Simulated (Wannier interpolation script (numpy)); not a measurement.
# PdPt: spin Hall effect against filling

PdPt (space group R3̄m, No. 166); a = 2.767 Å and c = 13.681 Å. Bands with spin–orbit coupling from PBE in the unnamed code were turned into Wannier functions on 6 × 6 × 6 k-points and interpolated to 66 × 66 × 66 for the sum, with Fermi occupations at 300 K. σ^z_xy is the flow along x of spin along z, driven by a field along y. Values are in (ħ/e) S/cm and double in the other common unit, ħ/2e. Here x lies along a and z along c.

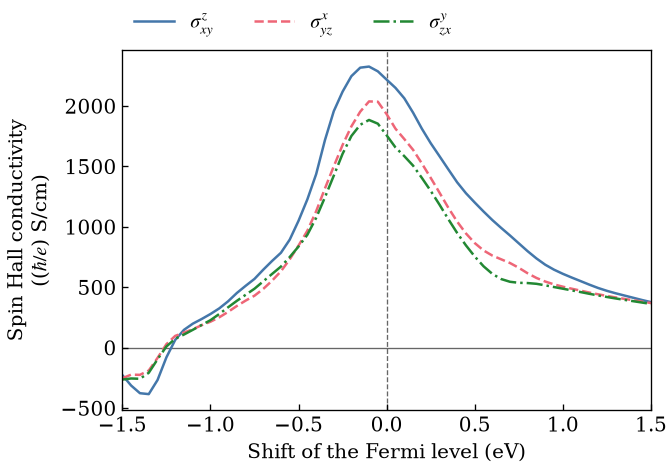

The component σ^z_xy of the neutral crystal, at zero shift, is 2220 (ħ/e) S/cm. Moving the Fermi level by 0.1 eV either way leaves it at 2060 to 2330 (ħ/e) S/cm. σ^z_xy changes sign at about −1.20 eV. Other potentials or Wannier functions can move such values by a tenth or more. The other components shown are σ^x_yz = 1930 and σ^y_zx = 1760 (ħ/e) S/cm at the Fermi level, so the response depends on how spin and current lie to the crystal axes. The horizontal axis shifts the Fermi level through fixed bands, a rough stand-in for doping or alloying. Only the intrinsic part is computed, which comes from the bands of the perfect crystal; scattering at impurities adds to it in experiment. The run says nothing on whether this crystal structure is the stable one.

Cost of the run (Wannier interpolation script, sums over meshes up to 66×66×66, PBE, spin-orbit, PdPt, 2 atoms, k-mesh 6×6×6, cutoff 420 eV): 64 s of wall time on 4 threads of AMD EPYC 7B13 (Zen 3), shared host. The earlier runs whose files it reads are not counted.
